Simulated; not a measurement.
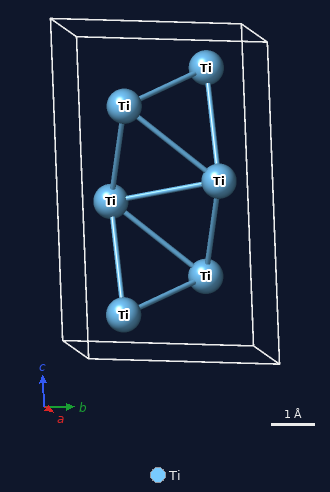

The input geometry (ball-and-stick view of the reduced cell, seen slightly off an axis).

## Run report: Ti, single-point calculation

Ti (P-1, 6 atoms in the cell), computed with DFT PBE, scalar-relativistic, plane waves, PAW, no spin polarisation.

The structure derives from an entry of the Crystallography Open Database. It belongs to a series of runs on one base structure; here: band edges of the strained film's bulk.

## What the program printed
```
Engine: dft, x86_64-unknown-linux-gnu
Pseudopotentials: kind: paw
Pseudopotential: Ti, paw, valence charge 12, recommended cutoff 420 eV (normal), Ti.paw
Functional definition: PBE
  parameter kappa = 0.804
  parameter beta = 0.06672455060314922
  exchange = pbe_x(kappa = kappa, mu = beta*pi^2/3)
  correlation = pbe_c(beta = beta)
Crystal: 6 atoms, lattice volume = 102.199 Å³
Basis set: ecut = 420 eV, 1993 PW (Γ), exchange–correlation on 80×120×40 points (8 copies of the dense FFT grid, shifted against one another)
Bands: 44, of which v1, the nominal top of the filled ones, is band 36 counted from 1 (35 counted from 0)
Symmetry: 6 space group operations
Space group: P-1 (ITA 2), of the structure as read, at distance tolerance 4.7e-5 Å
k-points: 263 of 525
Non-local potential: Ti, projectors of the file, l = 0: 3, l = 1: 2, l = 2: 3, l = 3: 1
PAW form: soft (Blöchl's): semilocal exchange-correlation on the pseudo side does not see the compensation charge
PAW one-centre angular grid: Ti, 590 points (default); XC on 64 Gauss nodes
Initial density: superposition of atomic densities (neutral atoms: chi_scale 0, normalization atom), corrected by the library's trained network
Initial wavefunctions: pseudopotential atomic-orbital guess
Functional: x = pbe(κ = 0.804, μ = 0.2195149727645171), c = pbe(β = 0.06672455060314922)
SCF iter   1: F=—  HF=-14997.926384 eV  |F-HF|=—  |Δ(HF+E_count)|=         —  Δρ=4.71e-3  dr2=9.56e-3  ethr=1.77e-3  ⟨swp⟩=6.2  Hψ=45433  notcnv=0
preconditioner: auto → Kerker (q_TF=auto, 2.574 Å⁻¹)  [metal: Δε(μ)=0.003 eV  Ē_g=2.445 eV  σ=0.100 eV  W_gap=0.02  n_scr=32 (ndim 8)  ℏωp=18.0 eV  f_vac=0.000  D(μ)=6.59/eV (n_scr^D=68)]
SCF iter   2: F=—  HF=-14997.925337 eV  |F-HF|=—  |Δ(HF+E_count)|=   1.05e-3  Δρ=2.61e-3  dr2=3.64e-3  ethr=1.33e-5  ⟨swp⟩=2.0  Hψ=15166  notcnv=0
SCF iter   3: F=—  HF=-14997.925641 eV  |F-HF|=—  |Δ(HF+E_count)|=   3.03e-4  Δρ=5.15e-4  dr2=1.44e-4  ethr=5.05e-6  ⟨swp⟩=3.0  Hψ=22696  notcnv=0
SCF iter   4: F=—  HF=-14997.925631 eV  |F-HF|=—  |Δ(HF+E_count)|=   9.43e-6  Δρ=1.68e-4  dr2=2.05e-5  ethr=2.00e-7  ⟨swp⟩=2.0  Hψ=19159  notcnv=0
SCF iter   5: F=—  HF=-14997.925631 eV  |F-HF|=—  |Δ(HF+E_count)|=   4.21e-7  Δρ=5.05e-5  dr2=2.18e-6  ethr=2.84e-8  ⟨swp⟩=2.0  Hψ=14305  notcnv=0
SCF iter   6: F=-14997.925631 eV  HF=-14997.925631 eV  |F-HF|=2.66e-8  |Δ(HF+E_count)|=   8.22e-8  Δρ=8.83e-6  dr2=7.91e-8  ethr=1.39e-10  ⟨swp⟩=6.0  Hψ=41049  notcnv=0
SCF 1 converged in 6 iterations: F = -14997.925631 eV  dr2 = 7.91e-8
  greatest PAW one-centre occupation: 0.999 electrons in one spin orbital (limit 2), on the Ti atom at site 5 (counted from 0), in its partial waves of l = 0
SCF converged after 6 iterations
Free energy (F): -14997.925631 eV
Harris-Foulkes:  -14997.925631 eV  (|F-HF|=2.66e-8)
Internal energy: -14997.892182 eV  (E = F + TS)
E sigma→0 (E₀):  -14997.908906 eV
Entropy (-TS):   -0.033449 eV (-5.575 meV/atom)
Fermi energy:    13.673151 eV
--- Per-component energies (eV) ---
  E_band       = -920.939797
  E_kinetic    = 1637.564463
  E_local      = -4816.525006  (includes V_loc(G=0)·N_el)
  E_nonlocal   = 48.686183
  E_hartree    = 1984.226987
  E_xc         = -585.848872
  E_vxc        = -733.042245  (∫ρ·V_xc dr)
  E_paw        = -6285.981556  (= ΣΔE_a)
  E_vpaw       = -1026.092028  (= ΣTr[D̂ρ^β])
  E_aug_tail   = 0.000717  (compensation charges beyond the density's cutoff)
  E_ewald      = -6980.015099
  E_smearing   = -0.033449  (= −TS)
  E_closure    = 0.000000  (closes the sum)
  Σ components = -14997.925631   (vs F -14997.925631, Δ=0.00e0)
--- Forces (eV/Å), atoms counted from 1 ---
  atom   1  Ti    -0.00037655    -0.00137519    -0.00008172
  atom   2  Ti    -0.00037655    -0.00137519    -0.00008172
  atom   3  Ti    -0.00037655    -0.00137519    -0.00008172
  atom   4  Ti     0.00037655     0.00137519     0.00008172
  atom   5  Ti     0.00037655     0.00137519     0.00008172
  atom   6  Ti     0.00037655     0.00137519     0.00008172
  max |Σ_I F_I| component: 2.17e-19 eV/Å
--- Stress (GPa, compression-positive) ---
        2.185522       2.059822      -0.011231
        2.059822       4.893119       0.008345
       -0.011231       0.008345       0.004877
  P = ⅓ Tr σ = 2.3612 GPa (23.612 kbar)
--- Band table (eV; the first three rows and the last of 263) ---
  k-point 0: bands = ["-43.0873", "-42.9924", "-42.9924", "-42.9313", "-42.9003", "-42.9003", "-19.7237", "-19.5093", "-19.5093", "-19.4143", "-19.4143", "-19.2868", "-19.2868", "-19.1970", "-19.1970", "-19.0693", "-19.0467", "-19.0467", "-19.0082", "-19.0077", "-19.0077", "-18.9597", "-18.9382", "-18.9034", "7.4666", "10.1248", "10.1248", "10.9721", "11.8662", "11.8662", "12.1481", "12.1481", "13.1888", "13.1888", "14.1635", "14.1635", "14.1826", "14.5523", "14.5778", "14.5778", "14.6009", "14.7730", "14.8282", "14.9951"]
  k-point 1: bands = ["-43.0815", "-42.9998", "-42.9801", "-42.9312", "-42.9059", "-42.8977", "-19.7078", "-19.5220", "-19.5130", "-19.4139", "-19.3687", "-19.3376", "-19.2646", "-19.2136", "-19.1677", "-19.0843", "-19.0566", "-19.0478", "-19.0284", "-19.0161", "-19.0053", "-18.9840", "-18.9460", "-18.9088", "7.6230", "9.8678", "10.5399", "11.0604", "11.8600", "11.9634", "12.0021", "12.3295", "13.1190", "13.1247", "14.0358", "14.0500", "14.1893", "14.2545", "14.4868", "14.5907", "14.6366", "14.7851", "14.8010", "14.9613"]
  k-point 2: bands = ["-43.0652", "-43.0012", "-42.9653", "-42.9307", "-42.9135", "-42.8983", "-19.6648", "-19.5292", "-19.5251", "-19.4018", "-19.3540", "-19.3233", "-19.2731", "-19.2394", "-19.1332", "-19.1272", "-19.0888", "-19.0664", "-19.0552", "-19.0495", "-19.0296", "-19.0108", "-18.9603", "-18.9237", "8.0758", "9.8003", "11.0333", "11.3068", "11.8944", "12.0426", "12.0810", "12.4268", "12.9751", "12.9975", "13.5554", "13.7585", "13.8900", "14.1650", "14.4230", "14.4543", "14.5561", "14.6987", "14.8778", "15.0078"]
  k-point 262: bands = ["-43.0398", "-42.9732", "-42.9660", "-42.9659", "-42.9422", "-42.9102", "-19.5761", "-19.5077", "-19.4927", "-19.4793", "-19.4053", "-19.2345", "-19.1905", "-19.1841", "-19.1664", "-19.1382", "-19.0956", "-19.0834", "-19.0458", "-19.0453", "-19.0306", "-18.9980", "-18.9806", "-18.9468", "8.6348", "10.3081", "10.5425", "10.8016", "11.3451", "11.5387", "12.5676", "12.6909", "13.2172", "13.2590", "13.5674", "13.9472", "13.9658", "14.0576", "14.2464", "14.4657", "14.6376", "14.6527", "14.7139", "14.7410"]
```

This output came from the following input.

## The input
```yaml
crystal:
  lattice:
    - [5.4697623224, -1.263e-07, 0.0008341763]
    - [-2.7348813506, 8.2046432661, 0.0020670915]
    - [-1.6107983038, 1.0530421642, 2.2773533254]
  atoms:
    - { symbol: Ti, position: [0.2505854701, 0.4490425065, 0.5732777813] }
    - { symbol: Ti, position: [0.2505854701, 0.1157091731, 0.5732777813] }
    - { symbol: Ti, position: [0.2505854701, 0.7823758398, 0.5732777813] }
    - { symbol: Ti, position: [0.7494145299, 0.5509574935, 0.4267222187] }
    - { symbol: Ti, position: [0.7494145299, 0.2176241602, 0.4267222187] }
    - { symbol: Ti, position: [0.7494145299, 0.8842908269, 0.4267222187] }
basis:
  ecutwfc: 420
kpoints:
  mp_grid: { grid: [7, 5, 15] }
hamiltonian:
  xc: pbe
scf:
  occupations: { method: gaussian, width: 0.1 }
output:
  forces: true
  stress: true
  eigenvalues: true
```

Launch command:
```bash
dft run input.yaml --threads 4 --pin off --max-ram 10240MiB --backend cpu --events-out ev --progress --plain --runs-dir out
```

## Summary

| quantity | value |
| --- | --- |
| outcome | converged |
| space group (tolerance 0.01 Å) | P-1 (2) |
| electrons treated | 72 |
| free energy | −14997.9256 eV |
| Fermi energy | 13.673 eV |
| gap on the k-point mesh | none (metallic) |
| pressure | 2.36 GPa |
| largest force (length of the vector) | 0.001 eV/Å |
| hardware | 4 threads of Intel Xeon @ 2.70GHz, 189 GiB of memory available, shared host |
| wall time | 25 s (CPU time 95 s) |
| peak memory | 1.1 GiB |
